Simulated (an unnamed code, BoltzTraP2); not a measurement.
## How the level of theory moves the band edges of ZnS

Wanted: gap, extrema and masses of ZnS under several levels of theory at one cell.

Method: DFT PBEsol, scalar-relativistic, plane waves, PAW, in the first sound run; inputs show where later runs differ, in the unnamed code.

**Measured values to reproduce.**

“Electronic, vibrational, and thermodynamic properties of ZnS (zincblende and rocksalt structure)” (2009, arxiv:0911.5022) quotes from earlier work for ZnS, zincblende (literature value, sample not described, 19 K): band gap (direct gap E0 at Gamma) 3.85 eV [literature value at 19 K; includes electron-phonon renormalization, which the paper puts …].

Report form: the programs' logs are mostly left out.

The database entry behind the starting cell differs from later determinations by our own check (about 0.1 % short), so it need not match the best structure at ambient conditions.

### 1. Set-up

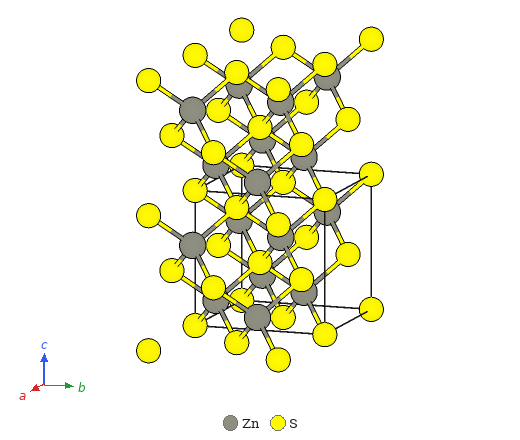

The starting structure, seen slightly off an axis (zinc grey, sulfur yellow). 2×1×2 cells are drawn. This picture shows the conventional cell, with its axes. Bonds to atoms that aren't drawn are left out. Some periodic images of atoms are drawn too.

### 2. The cell as tabulated

The cell keeps its given size, so that the results do not carry the functional's error in volume. Symmetry or small forces leave the ions in place.

input.yaml reads:

```yaml
crystal:
  lattice:
    - [0.0, 2.702, 2.702]
    - [2.702, 0.0, 2.702]
    - [2.702, 2.702, 0.0]
  atoms:
    - { symbol: Zn, position: [0.75, 0.75, 0.75] }
    - { symbol: S, position: [0.0, 0.0, 0.0] }
kpoints:
  mp_grid: { grid: [10, 10, 10] }
hamiltonian:
  xc: pbesol
scf:
  occupations: { method: gaussian, width: 0.02 }
output:
  forces: true
  stress: true
  eigenvalues: true
  populations: true
  write_density: true
  write_potential: true
  elf: true
  volumetric_format: npy
```

Command:

```console
$ dft run input.yaml --threads 4 --pin off --max-ram 9216MiB --backend cpu --events-out ev --progress --plain --runs-dir out
```

It took 1.1 s on 4 threads of Arm Neoverse V1, shared host; peak memory 0.33 GiB; 3.8 s of CPU time.

Numbers from this step:

- free energy: -4167.4340 eV
- pressure: -1.973 GPa
- energy per atom: -2083.7170 eV
- volume per atom: 19.73 Å³
- VBM k: 0, 0, 0
- CBM k: 0, 0, 0
- gap on the ground-state mesh: 1.972 eV
- direct gap on the ground-state mesh: 1.972 eV

At this level the gap is 1.97 eV on the k-mesh of the self-consistent run, which can miss the band edges.

### 3. Effective masses

The curvature is taken from levels at small steps around each extremum, in 13 directions and at two step lengths.

input.yaml, the sections that differ from step 2:

```yaml
scf:
  occupations: { method: gaussian, width: 0.01 }
  n_extra_bands: 8
output:
  eigenvalues: true
  eigenstates:
    kpoints:
      - [0.0, 0.0, 0.0]
      - [0.0, 0.003440293, 0.003440293]
      - [0.003440293, 0.0, 0.003440293]
      - [0.003440293, 0.003440293, 0.0]
      - [0.002432655, 0.002432655, 0.004865309]
      - [-0.002432655, 0.002432655, 0.0]
      - [0.002432655, 0.004865309, 0.002432655]
      - [-0.002432655, 0.0, 0.002432655]
      [... 98 more points cut here ...]
checkpoint:
  read: start.run
  write: ck
  compress: false
  write_wavefunctions: false
  write_every: 100000
# crystal, kpoints, hamiltonian: as in step 2
```

Elapsed: 2.1 s, on 4 threads; peak memory 0.32 GiB; 7.6 s of CPU time.

Numbers from this step:

```
gap                             : 1.972 eV
least direct gap at the extrema : 1.972 eV
```

Principal masses from central differences at 0.008 and 0.03 1/Å; none where several bands meet, where no mass tensor could be fitted or where the gap at the point is too small for a parabola. Band extrema:

| band | point | k1 | k2 | k3 | valleys in the zone | degeneracy | E - E_VBM (eV) | direct gap there (eV) | m1 (m_e) | m2 (m_e) | m3 (m_e) | DOS mass of one valley (m_e) | conductivity mass (m_e) | non-parabolicity (1/eV) |
| --- | --- | --- | --- | --- | --- | --- | --- | --- | --- | --- | --- | --- | --- | --- |
| conduction | Γ | 0 | 0 | 0 | 1 | 1 | 1.972 | 1.972 | 0.162 | 0.162 | 0.162 | 0.162 | 0.162 | - |
| valence | Γ | 0 | 0 | 0 | 1 | 3 | 0 | 1.972 | - | - | - | - | - | - |

The refined gap is 1.972 eV, within a few meV of the value on the ground-state mesh. The valence top is threefold here, which spin–orbit coupling would split.

### 4. Ground state, LDA

This step: DFT LDA, scalar-relativistic, plane waves, PAW (unnamed code).

input.yaml, the sections that differ from step 3:

```yaml
hamiltonian:
  xc: lda
scf:
  occupations: { method: gaussian, width: 0.01 }
output:
  forces: true
  stress: true
  eigenvalues: true
  populations: true
# crystal, kpoints: as in step 3
# checkpoint: removed
```

It took 1 s on 4 threads; peak memory 0.33 GiB; 3.5 s of CPU time.

Numbers from this step:

```
free energy                         : -4117.4048 eV
pressure                            : -4.553 GPa
energy per atom                     : -2058.7024 eV
gap on the ground-state mesh        : 1.858 eV
direct gap on the ground-state mesh : 1.858 eV
```

Between step 2 and this run (LDA and smearing width 0.01 eV) the value for the gap on the ground-state mesh moves from 1.97 eV to 1.86 eV.

### 5. Effective masses, LDA

The geometry of step 3 again, with the functional changed.

input.yaml, the sections that differ from step 4:

```yaml
scf:
  occupations: { method: gaussian, width: 0.01 }
  n_extra_bands: 8
output:
  eigenvalues: true
  eigenstates:
    kpoints:
      - [0.0, 0.0, 0.0]
      - [0.0, 0.003440293, 0.003440293]
      - [0.003440293, 0.0, 0.003440293]
      - [0.003440293, 0.003440293, 0.0]
      - [0.002432655, 0.002432655, 0.004865309]
      - [-0.002432655, 0.002432655, 0.0]
      - [0.002432655, 0.004865309, 0.002432655]
      - [-0.002432655, 0.0, 0.002432655]
      [... 98 more points cut here ...]
checkpoint:
  read: start.run
  write: ck
  compress: false
  write_wavefunctions: false
  write_every: 100000
# crystal, kpoints, hamiltonian: as in step 4
```

Total energies of two functionals don't compare.

The job ended after 2.1 s (4 threads; peak memory 0.32 GiB; 7.5 s of CPU time).

Numbers from this step:

```yaml
gap: 1.858 eV
least_direct_gap_at_the_extrema: 1.858 eV
```

Principal masses from central differences at 0.008 and 0.03 1/Å; none where several bands meet, where no mass tensor could be fitted or where the gap at the point is too small for a parabola. Band extrema:

```
      band  point  k1  k2  k3  valleys in the zone  degeneracy  E - E_VBM (eV)  direct gap there (eV)  m1 (m_e)  m2 (m_e)  m3 (m_e)  DOS mass of one valley (m_e)  conductivity mass (m_e)  non-parabolicity (1/eV)
conduction      Γ   0   0   0                    1           1           1.858                  1.858     0.154     0.154     0.154                         0.154                    0.154                        -
   valence      Γ   0   0   0                    1           3               0                  1.858         -         -         -                             -                        -                        -
```

The gap goes from 1.97 eV at the first level to 1.86 eV.

### 6. Self-consistent run, PBE

This step: DFT PBE, scalar-relativistic, plane waves, PAW (unnamed code).

input.yaml, the sections that differ from step 5:

```yaml
hamiltonian:
  xc: pbe
scf:
  occupations: { method: gaussian, width: 0.01 }
output:
  forces: true
  stress: true
  eigenvalues: true
  populations: true
  write_density: true
  write_potential: true
  elf: true
  volumetric_format: npy
# crystal, kpoints: as in step 5
# checkpoint: removed
```

It took 1.1 s on 4 threads; peak memory 0.33 GiB.

This step gave:

```yaml
free_energy: -4222.7302 eV
pressure: 1.598 GPa
energy_per_atom: -2111.3651 eV
gap_on_the_ground_state_mesh: 2.109 eV
direct_gap_on_the_ground_state_mesh: 2.109 eV
```

Against step 2 (now PBE and smearing width 0.01 eV), the gap on the ground-state mesh goes from 1.97 to 2.11 eV.

### 7. Curvature at the band edges, PBE

The geometry of step 5 again, with the functional changed.

input.yaml, the sections that differ from step 6:

```yaml
scf:
  occupations: { method: gaussian, width: 0.01 }
  n_extra_bands: 8
output:
  eigenvalues: true
  eigenstates:
    kpoints:
      - [0.0, 0.0, 0.0]
      - [0.0, 0.003440293, 0.003440293]
      - [0.003440293, 0.0, 0.003440293]
      - [0.003440293, 0.003440293, 0.0]
      - [0.002432655, 0.002432655, 0.004865309]
      - [-0.002432655, 0.002432655, 0.0]
      - [0.002432655, 0.004865309, 0.002432655]
      - [-0.002432655, 0.0, 0.002432655]
      [... 98 more points cut here ...]
checkpoint:
  read: start.run
  write: ck
  compress: false
  write_wavefunctions: false
  write_every: 100000
# crystal, kpoints, hamiltonian: as in step 6
```

Elapsed: 2.1 s, on 4 threads; peak memory 0.32 GiB.

Numbers from this step:

| Item | Value |
| --- | --- |
| gap | 2.109 eV |
| least direct gap at the extrema | 2.109 eV |

Principal masses from central differences at 0.008 and 0.03 1/Å; none where several bands meet, where no mass tensor could be fitted or where the gap at the point is too small for a parabola. Band extrema:

```csv
band,point,k1,k2,k3,valleys in the zone,degeneracy,E - E_VBM (eV),direct gap there (eV),m1 (m_e),m2 (m_e),m3 (m_e),DOS mass of one valley (m_e),conductivity mass (m_e),non-parabolicity (1/eV)
conduction,Γ,0,0,0,1,1,2.109,2.109,0.171,0.171,0.171,0.171,0.171,-
valence,Γ,0,0,0,1,3,0,2.109,-,-,-,-,-,-
```

The gap goes from 1.97 eV at the first level to 2.11 eV.

### 8. Self-consistent run, r2SCAN

The same cell under r2SCAN, with the cutoff that its files recommend.

This step: DFT r2SCAN, scalar-relativistic, plane waves, PAW (unnamed code).

input.yaml, the sections that differ from step 7:

```yaml
hamiltonian:
  xc: r2scan
scf:
  occupations: { method: gaussian, width: 0.01 }
output:
  forces: true
  stress: true
  eigenvalues: true
  populations: true
# crystal, kpoints: as in step 7
# checkpoint: removed
```

The job ended after 2 s (4 threads; peak memory 0.45 GiB; 7.2 s of CPU time).

Numbers from this step:

* free energy: -4233.4498 eV
* pressure: -0.6403 GPa
* energy per atom: -2116.7249 eV
* gap on the ground-state mesh: 2.665 eV
* direct gap on the ground-state mesh: 2.665 eV

Against step 4 (now r2SCAN and cutoff 500 eV), the gap on the ground-state mesh goes from 1.86 to 2.66 eV and the pressure goes from -4.55 GPa to -0.640 GPa. The first move goes the expected way: in the generalised Kohn-Sham scheme the meta-GGA's τ-dependent potential widens gaps.

### 9. Curvature at the band edges, r2SCAN

Against step 7, at the same geometry, the functional and the cutoff change.

input.yaml, the sections that differ from step 8:

```yaml
scf:
  occupations: { method: gaussian, width: 0.01 }
  n_extra_bands: 8
output:
  eigenvalues: true
  eigenstates:
    kpoints:
      - [0.0, 0.0, 0.0]
      - [0.0, 0.003440293, 0.003440293]
      - [0.003440293, 0.0, 0.003440293]
      - [0.003440293, 0.003440293, 0.0]
      - [0.002432655, 0.002432655, 0.004865309]
      - [-0.002432655, 0.002432655, 0.0]
      - [0.002432655, 0.004865309, 0.002432655]
      - [-0.002432655, 0.0, 0.002432655]
      [... 98 more points cut here ...]
checkpoint:
  read: start.run
  write: ck
  compress: false
  write_wavefunctions: false
  write_every: 100000
# crystal, kpoints, hamiltonian: as in step 8
```

The cutoff isn't typed and follows the default for these files.

The job ended after 3.6 s (4 threads; peak memory 0.42 GiB).

Numbers from this step:

```
gap                             : 2.665 eV
least direct gap at the extrema : 2.665 eV
```

Principal masses from central differences at 0.008 and 0.03 1/Å; none where several bands meet, where no mass tensor could be fitted or where the gap at the point is too small for a parabola. Band extrema:

| band | point | k1 | k2 | k3 | valleys in the zone | degeneracy | E - E_VBM (eV) | direct gap there (eV) | m1 (m_e) | m2 (m_e) | m3 (m_e) | DOS mass of one valley (m_e) | conductivity mass (m_e) | non-parabolicity (1/eV) |
| --- | --- | --- | --- | --- | --- | --- | --- | --- | --- | --- | --- | --- | --- | --- |
| conduction | Γ | 0 | 0 | 0 | 1 | 1 | 2.665 | 2.665 | 0.192 | 0.192 | 0.192 | 0.192 | 0.192 | - |
| valence | Γ | 0 | 0 | 0 | 1 | 3 | 0 | 2.665 | - | - | - | - | - | - |

The gap goes from 1.97 eV at the first level to 2.67 eV.

### 10. Self-consistent run, PBEsol with spin–orbit coupling

This step: DFT PBEsol, spin-orbit coupling, plane waves, PAW (unnamed code).

input.yaml, the sections that differ from step 9:

```yaml
hamiltonian:
  xc: pbesol
  pseudopotentials: { kind: paw_fr }
scf:
  occupations: { method: gaussian, width: 0.01 }
output:
  forces: true
  stress: true
  eigenvalues: true
  populations: true
magnetization:
  noncollinear: true
  spin_orbit: true
# crystal, kpoints: as in step 9
# checkpoint: removed
```

It took 3.9 s on 4 threads; peak memory 0.49 GiB; 14 s of CPU time.

Numbers from this step:

- free energy: -4167.5035 eV
- pressure: -1.985 GPa
- energy per atom: -2083.7517 eV
- gap on the ground-state mesh: 1.952 eV
- direct gap on the ground-state mesh: 1.952 eV

For the gap on the ground-state mesh, step 4 gave 1.86 eV; this run, with PBEsol spin-orbit, gives 1.95 eV.

### 11. Curvature at the band edges, PBEsol with spin–orbit coupling

input.yaml, the sections that differ from step 10:

```yaml
scf:
  occupations: { method: gaussian, width: 0.01 }
  n_extra_bands: 16
output:
  eigenvalues: true
  eigenstates:
    kpoints:
      - [0.0, 0.0, 0.0]
      - [0.0, 0.003440293, 0.003440293]
      - [0.003440293, 0.0, 0.003440293]
      - [0.003440293, 0.003440293, 0.0]
      - [0.002432655, 0.002432655, 0.004865309]
      - [-0.002432655, 0.002432655, 0.0]
      - [0.002432655, 0.004865309, 0.002432655]
      - [-0.002432655, 0.0, 0.002432655]
      [... 98 more points cut here ...]
checkpoint:
  read: start.run
  write: ck
  compress: false
  write_wavefunctions: false
  write_every: 100000
# crystal, kpoints, hamiltonian, magnetization: as in step 10
```

Run time: 9.8 s. Hardware: 4 threads; peak memory 0.49 GiB.

Numbers from this step:

| Quantity | Value |
| --- | --- |
| energy per atom | -2083.7518 eV |
| gap | 1.952 eV |
| valence splittings | 0.0597 eV below the top, at the valence-band maximum |
| split-off energy at Γ | 0.0597 eV |
| least direct gap at the extrema | 1.952 eV |

[end of part 1 of 2]

[Launcher and loader lines and one remark on files are left out of these logs.]

[Logs are printed without paths, hosts, clocks, repeated set-up lines and the standing remarks that a program may print on its own settings, such as how far it seeks lower states.]

[Hosts, paths, dates, database ids (printed as entryN), source tags and the programs' standing remarks are cut or masked in the printed files.]
